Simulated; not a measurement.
**Wannier-function calculation of SnO**

SnO (P4/nmm, 4 atoms in the cell), computed with maximally localised Wannier functions of PBE bands, plane waves, PAW, no spin polarisation.

The structure derives from an entry of the Crystallography Open Database. The geometry comes from this level: r2scan-rvv10. It belongs to a series of runs on one base structure; here: anion p. Figures and captions count atoms from 1; the log counts them from 0 in places.

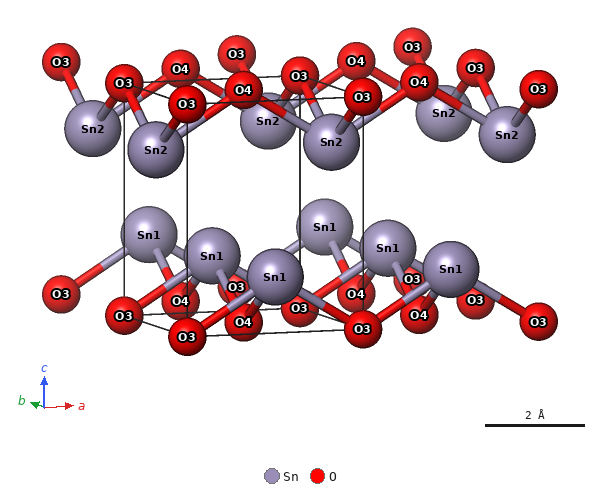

Figure 1. The structure (ball-and-stick view of the cell of the calculation, repeated 2 × 2 × 1, seen slightly off an axis; atoms are numbered from 1 in the order of the input). An atom can appear more than once, as a periodic image.

Input file:
```yaml
crystal:
  lattice:
    - [3.7926488416, 0.0, 0.0]
    - [0.0, 3.7926488416, 0.0]
    - [0.0, 0.0, 4.7582137882]
  atoms:
    - { symbol: Sn, position: [0.5, 0.0, 0.2410340873] }
    - { symbol: Sn, position: [0.0, 0.5, 0.7589659127] }
    - { symbol: O, position: [0.0, 0.0, 0.0] }
    - { symbol: O, position: [0.5, 0.5, 0.0] }
kpoints:
  mp_grid: { grid: [6, 6, 4] }
  band_path:
    path:
      - [[0.0, 0.0, 0.0], [-4.915417845425e-51, 0.5, 8.844833162684e-35], [0.5, 0.5, 2.985524865844e-34], [0.0, 0.0, 0.0], [-4.094130419639e-51, 4.055226354463e-51, 0.5], [-4.094130419639e-51, 0.5, 0.5], [0.5, 0.5, 0.5], [-4.094130419639e-51, 4.055226354463e-51, 0.5]]
      - [[-4.915417845425e-51, 0.5, 8.844833162684e-35], [-4.094130419639e-51, 0.5, 0.5]]
      - [[0.5, 0.5, 2.985524865844e-34], [0.5, 0.5, 0.5]]
    npoints: 10
hamiltonian:
  xc: pbe
scf:
  occupations: { method: fermi_dirac, width: 0.02 }
  n_extra_bands: 6
output:
  forces: false
  stress: false
  eigenvalues: true
  wannier:
    kmesh: [4, 4, 4]
    projections: [{ species: O, l: p, shell: 2 }]
    minimise: true
    write_hr: true
    conv_tol: 1.0e-08
    max_iter: 3000
  write_density: true
  write_potential: true
  elf: true
  volumetric_format: npy
```

File wannier.win:
```
! dft wannier90 interface
! projections by site (counted from 0) and shell: 2 2P, 3 2P
! states of the run's bands (counted from 1): combinations of 13-20
! their least projectability: 0.7524
num_bands = 6
num_wann  = 6
num_iter  = 2000
conv_tol = 1e-8
conv_window = 5
guiding_centres = true
write_hr = true

begin unit_cell_cart
Ang
             3.7926488416                      0.0                      0.0
                      0.0             3.7926488416                      0.0
                      0.0                      0.0             4.7582137882
end unit_cell_cart

begin atoms_frac
Sn                       0.5                      0.0             0.2410340873
Sn                       0.0                      0.5             0.7589659127
O                        0.0                      0.0                      0.0
O                        0.5                      0.5                      0.0
end atoms_frac

mp_grid = 4 4 4
```

Command:
```bash
dft run input.yaml --threads 4 --pin off --max-ram 3686MiB --backend cpu --events-out ev --progress --plain --runs-dir out
```

Log:
```
scf.n_extra_bands = 6 over 20 filled bands (N_el = 40.0): the run solves 26 bands
Engine: dft, aarch64-unknown-linux-gnu
Pseudopotentials: kind: paw
Pseudopotential: Sn, paw, valence charge 14, recommended cutoff 420 eV (normal), Sn.paw
Pseudopotential: O, paw, valence charge 6, recommended cutoff 420 eV (normal), O.paw
Functional definition: PBE
  parameter kappa = 0.804
  parameter beta = 0.06672455060314922
  exchange = pbe_x(kappa = kappa, mu = beta*pi^2/3)
  correlation = pbe_c(beta = beta)
Crystal: 4 atoms, lattice volume = 68.443 Å³
Basis set: ecut = 420 eV, 1335 PW (Γ)
Bands: 26, of which v1, the nominal top of the filled ones, is band 20 counted from 1 (19 counted from 0)
Symmetry: 16 space group operations
Space group: P4/nmm (ITA 129), of the structure as read, at distance tolerance 4.1e-5 Å
k-points: 30 of 144
Non-local potential: Sn, projectors of the file, l = 0: 2, l = 1: 2, l = 2: 2, l = 3: 2
Non-local potential: O, projectors of the file, l = 0: 2, l = 1: 2, l = 2: 1
PAW form: soft (Blöchl's): semilocal exchange-correlation on the pseudo side does not see the compensation charge
PAW one-centre angular grid: Sn, 590 points (default); XC on 64 Gauss nodes
PAW one-centre angular grid: O, 110 points (default); XC on 64 Gauss nodes
Initial density: superposition of atomic densities (neutral atoms: chi_scale 0, normalization atom), corrected by the library's trained network
Initial wavefunctions: pseudopotential atomic-orbital guess
Functional: x = pbe(κ = 0.804, μ = 0.2195149727645171), c = pbe(β = 0.06672455060314922)
SCF iter   1: F=—  HF=-13183.325845 eV  |F-HF|=—  |Δ(HF+E_count)|=         —  Δρ=1.94e-3  dr2=8.63e-4  ethr=1.77e-3  ⟨swp⟩=6.6  Hψ=3798  notcnv=0
preconditioner: auto → Resta (q_TF=auto, 2.495 Å⁻¹)  ε∞=3.2  [insulator: Δε(μ)=0.074 eV  Ē_g=19.259 eV  σ=0.020 eV  W_gap=0.64  n_scr=18 (ndim 8)  ℏωp=28.4 eV  f_vac=0.013  D(μ)=0.60/eV (n_scr^D=0)  ε∞_Penn≈3.2]
SCF iter   2: F=—  HF=-13183.325416 eV  |F-HF|=—  |Δ(HF+E_count)|=   4.29e-4  Δρ=1.03e-3  dr2=3.74e-4  ethr=2.16e-6  ⟨swp⟩=2.0  Hψ=1700  notcnv=0  defer=41
SCF iter   3: F=—  HF=-13183.325712 eV  |F-HF|=—  |Δ(HF+E_count)|=   2.96e-4  Δρ=5.33e-4  dr2=1.25e-4  ethr=9.34e-7  ⟨swp⟩=2.1  Hψ=1314  notcnv=0  defer=41
SCF iter   4: F=—  HF=-13183.325742 eV  |F-HF|=—  |Δ(HF+E_count)|=   3.00e-5  Δρ=1.44e-4  dr2=9.08e-6  ethr=3.13e-7  ⟨swp⟩=2.0  Hψ=986  notcnv=0  defer=41
SCF iter   5: F=—  HF=-13183.325742 eV  |F-HF|=—  |Δ(HF+E_count)|=   1.23e-8  Δρ=6.92e-5  dr2=3.23e-6  ethr=2.27e-8  ⟨swp⟩=2.0  Hψ=1327  notcnv=0  defer=41
SCF iter   6: F=—  HF=-13183.325743 eV  |F-HF|=—  |Δ(HF+E_count)|=   1.29e-6  Δρ=1.74e-5  dr2=1.65e-7  ethr=8.07e-9  ⟨swp⟩=2.0  Hψ=1327  notcnv=0  defer=41
SCF iter   7: F=-13183.325743 eV  HF=-13183.325743 eV  |F-HF|=1.92e-8  |Δ(HF+E_count)|=   1.86e-8  Δρ=6.46e-6  dr2=2.72e-8  ethr=2.50e-10  ⟨swp⟩=5.5  Hψ=2077  notcnv=0
SCF 1 converged in 7 iterations: F = -13183.325743 eV  dr2 = 2.72e-8
  greatest PAW one-centre occupation: 0.994 electrons in one spin orbital (limit 2), on the Sn atom at site 1 (counted from 0), in its partial waves of l = 2
```

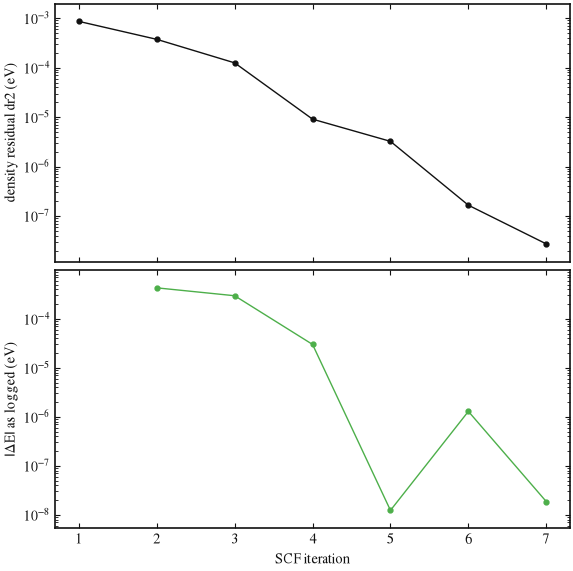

Figure 2. Convergence of the self-consistent field: density residual dr2 and size of the energy change against the SCF iteration. The residual falls at every step.

```
NSCF: frozen V_eff on 93 k-points
NSCF: frozen V_eff on 22 k-points
the Wannier pass solved 22 of the 64 points of its mesh, and has the states at the others by symmetry: states obtained by the crystal's operations at points that were solved too leave a residual of 2.12e-13 eV (read by the count's bands and the next), within 6.67e-6 eV
SCF converged after 7 iterations
Free energy (F): -13183.325743 eV
Harris-Foulkes:  -13183.325743 eV  (|F-HF|=1.92e-8)
Internal energy: -13183.324967 eV  (E = F + TS)
E sigma→0 (E₀):  -13183.325355 eV
Entropy (-TS):   -0.000777 eV (-0.194 meV/atom)
Fermi energy:    10.330097 eV
--- Per-component energies (eV) ---
  E_band       = -172.547140
  E_kinetic    = 725.693056
  E_local      = -2597.880479  (includes V_loc(G=0)·N_el)
  E_nonlocal   = 32.348643
  E_hartree    = 1415.814737
  E_xc         = -913.343854
  E_vxc        = -381.224106  (∫ρ·V_xc dr)
  E_paw        = -8589.776779  (= ΣΔE_a)
  E_vpaw       = -783.121618  (= ΣTr[D̂ρ^β])
  E_aug_tail   = 0.004830  (compensation charges beyond the density's cutoff)
  E_ewald      = -3256.185120
  E_smearing   = -0.000777  (= −TS)
  E_closure    = 0.000000  (closes the sum)
  Σ components = -13183.325743   (vs F -13183.325743, Δ=0.00e0)
--- Band table (eV; the first three rows and the last of 30) ---
  k-point 0: bands = ["-11.7471", "-11.2828", "-11.2828", "-11.2795", "-11.2371", "-11.2265", "-11.1756", "-11.1720", "-11.1456", "-11.1456", "-10.0264", "-7.2924", "2.6533", "3.5090", "3.9540", "3.9540", "6.7863", "7.0921", "7.0921", "10.3899", "12.5794", "14.9251", "14.9631", "14.9631", "16.2148", "16.2148"]
  k-point 1: bands = ["-11.7370", "-11.2897", "-11.2677", "-11.2677", "-11.2292", "-11.2186", "-11.1835", "-11.1797", "-11.1626", "-11.1626", "-10.0042", "-7.2929", "1.5186", "4.0182", "4.0182", "5.2925", "6.7475", "7.0847", "7.0847", "9.7925", "12.0775", "13.8174", "13.8174", "14.6983", "17.3780", "17.6945"]
  k-point 2: bands = ["-11.7264", "-11.3004", "-11.2446", "-11.2446", "-11.2161", "-11.2015", "-11.1967", "-11.1966", "-11.1877", "-11.1877", "-9.9818", "-7.2934", "0.9874", "4.0846", "4.0846", "6.7093", "7.0743", "7.0743", "7.3805", "8.0767", "12.1012", "13.2091", "13.2091", "13.9929", "18.4549", "18.4643"]
  k-point 29: bands = ["-11.6564", "-11.6564", "-11.2456", "-11.2456", "-11.2145", "-11.2145", "-11.1860", "-11.1860", "-11.1459", "-11.1459", "-8.1965", "-8.1965", "1.2614", "1.2614", "4.6139", "4.6139", "7.5658", "7.5658", "7.7598", "7.7598", "12.6397", "12.6397", "14.5651", "14.5651", "16.0363", "16.0363"]
Wannier search: line search 1 of at most 3000: gauge-dependent spread (as the search counts it) 0.2540119 Å², largest recent change 1.3e-2 Å² and fall left 3.9e-6 Å² against conv_tol 1.0e-8 Å², 0 stops escaped
```

File v_z.tsv:
```
# z_ang	v_es[eV]	v_tot[eV]
# format = dft-planar-average/11
# xc	pbe
# density_cutoff_ev	1680
# datasets	Sn=:simpson_from_first_knot:soft	O=:simpson_from_first_knot:soft
# lattice	3.792648842	0.000000000	0.000000000
# lattice	0.000000000	3.792648842	0.000000000
# lattice	0.000000000	0.000000000	4.758213788
# sites	4
# site	50	1.896324421	0.000000000	1.146891718
# site	50	0.000000000	1.896324421	3.611322071
# site	8	0.000000000	0.000000000	0.000000000
# site	8	1.896324421	1.896324421	0.000000000
0.000000	1.404118e0	-1.148299e1
0.148694	1.624384e0	-1.115865e1
0.297388	2.364648e0	-1.010629e1
0.446083	3.657474e0	-8.435784e0
0.594777	5.707175e0	-6.018241e0
0.743471	7.499496e0	-3.993881e0
0.892165	8.513786e0	-2.860696e0
1.040859	9.243672e0	-2.018148e0
1.189553	9.398947e0	-1.597074e0
1.338248	9.011824e0	-1.528935e0
1.486942	8.363176e0	-1.591276e0
1.635636	7.944771e0	-1.360714e0
1.784330	8.120080e0	-5.983944e-1
1.933024	8.967254e0	6.876022e-1
2.081719	1.011420e1	2.048891e0
2.230413	1.099186e1	3.032093e0
2.379107	1.127223e1	3.335212e0
2.527801	1.099186e1	3.032093e0
2.676495	1.011420e1	2.048891e0
2.825189	8.967254e0	6.876022e-1
2.973884	8.120080e0	-5.983944e-1
3.122578	7.944771e0	-1.360714e0
3.271272	8.363176e0	-1.591276e0
3.419966	9.011824e0	-1.528935e0
3.568660	9.398947e0	-1.597074e0
3.717355	9.243672e0	-2.018148e0
3.866049	8.513786e0	-2.860696e0
4.014743	7.499496e0	-3.993881e0
4.163437	5.707175e0	-6.018241e0
4.312131	3.657474e0	-8.435784e0
4.460825	2.364648e0	-1.010629e1
4.609520	1.624384e0	-1.115865e1
```

File wannier.spreads.toml:
```
omega_i_ang2 = 8.594361043401406
omega_d_ang2 = 0.0028381063393034386
omega_od_ang2 = 0.2364277862858711
omega_total_ang2 = 8.833626936026581
least_projectability = 0.7523993570430486
b_vectors_match_mmn = true
n_iter = 24
converged = true
rejected_fitted_steps = 1

[[wannier]]
r = [0.000000002814200502718091, -0.00000036867653952070253, -0.10565167662869991]
spread = 1.4368973055216117

[[wannier]]
r = [1.896323316839426, 1.8963244226941056, -0.10565168205482162]
spread = 1.4368973356234713

[[wannier]]
r = [-0.1123843095811941, 0.000000025676030520708803, 0.053579893412852866]
spread = 1.4899573962493007

[[wannier]]
r = [1.8963244408515818, 1.7839401188874549, 0.05357962430142796]
spread = 1.4899576993339707

[[wannier]]
r = [1.8963254569395238, 2.008708699844619, 0.05357893276622788]
spread = 1.4899584435311617

[[wannier]]
r = [0.11238425913810887, 0.0000003211297114837345, 0.05357864267679609]
spread = 1.489958755767071

[[curvature_check]]
after_line_search = 7
omega_tilde_before_ang2 = 0.2540062954146634
krylov_steps = 33
lowest_ritz_value_ang2 = -0.02942807232314502
residual_ang2 = 3.684542618828192e-16
settled = true
first_negative_step = 3
curvature_along_ang2 = -0.029361777763804275
angle_rad = 0.5952810933532103
omega_tilde_after_ang2 = 0.24728139494538598
outcome = "escaped"

[[curvature_check]]
after_line_search = 24
omega_tilde_before_ang2 = 0.23926589262517453
krylov_steps = 26
lowest_ritz_value_ang2 = 0.022341045456150222
residual_ang2 = 8.447985976881611e-11
settled = true
outcome = "no-negative-curvature"
```

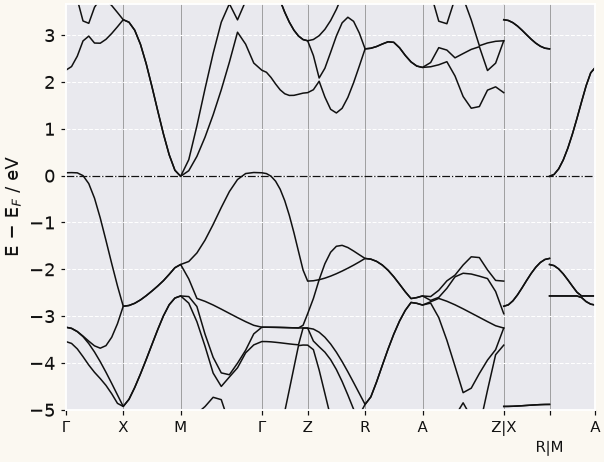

Figure 3. Band structure along Γ–X–M–Γ–Z–R–A–Z|X–R|M–A, with energies from the Fermi level. Bands cross the Fermi level: a metal at this level of theory.

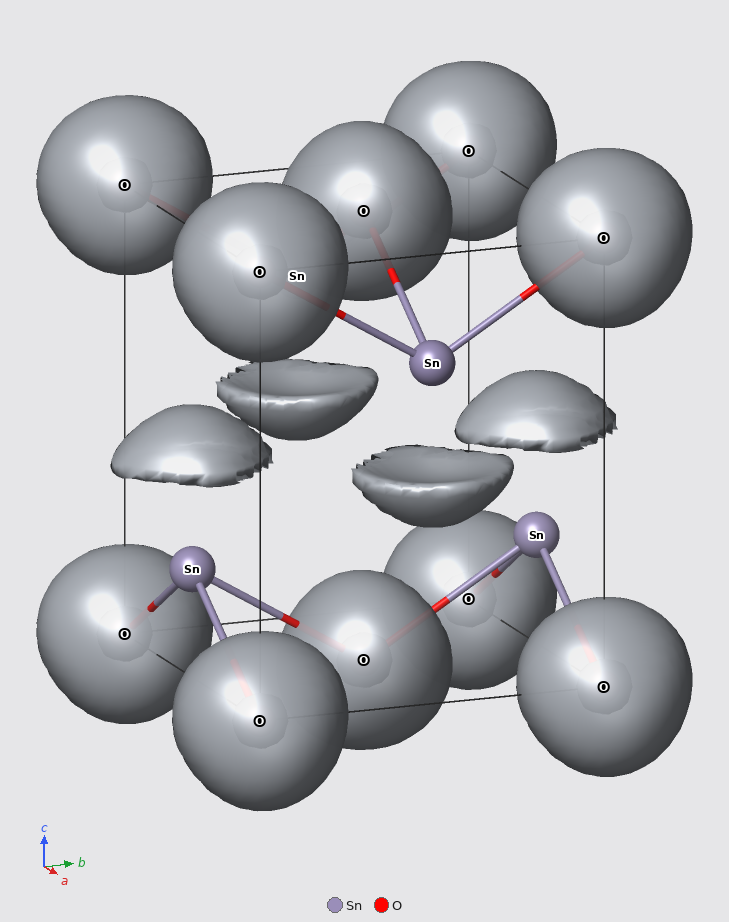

Figure 4. Isosurface of the electron localisation function at 0.6 (grey), seen slightly off an axis. Core shells and regions of very low density are left out. Sticks mark near contacts. The outline is the cell set on symmetry axes. Along the contacts the grid gives the following. Sn–O (2.22 Å): the ELF is about 0.20 at the midpoint. Core electrons are frozen (PAW), so the fields are smoothed inside the atomic spheres.

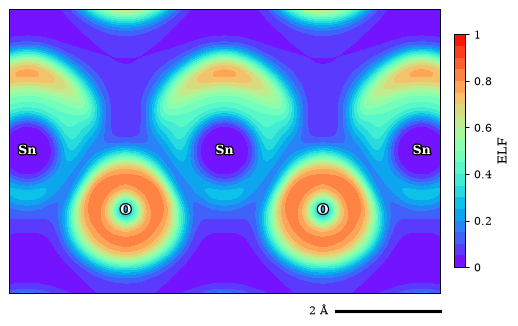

Figure 5. ELF on the (010) plane of the conventional cell. Atoms in the plane: Sn and O. Sn–O (2.22 Å): the ELF is about 0.20 at the midpoint.

Results in brief:

```csv
quantity,value
outcome,converged
space group (tolerance 0.01 Å),P4/nmm (129)
electrons treated,40
free energy,−13183.3257 eV
total spread of the Wannier functions,8.834 Å²
Fermi energy,10.330 eV
band gap,none (metallic)
hardware,"4 threads of Arm Neoverse V1, 24 GiB of memory available, shared host"
wall time,2.5 s (CPU time 9.3 s)
peak memory,0.36 GiB
```
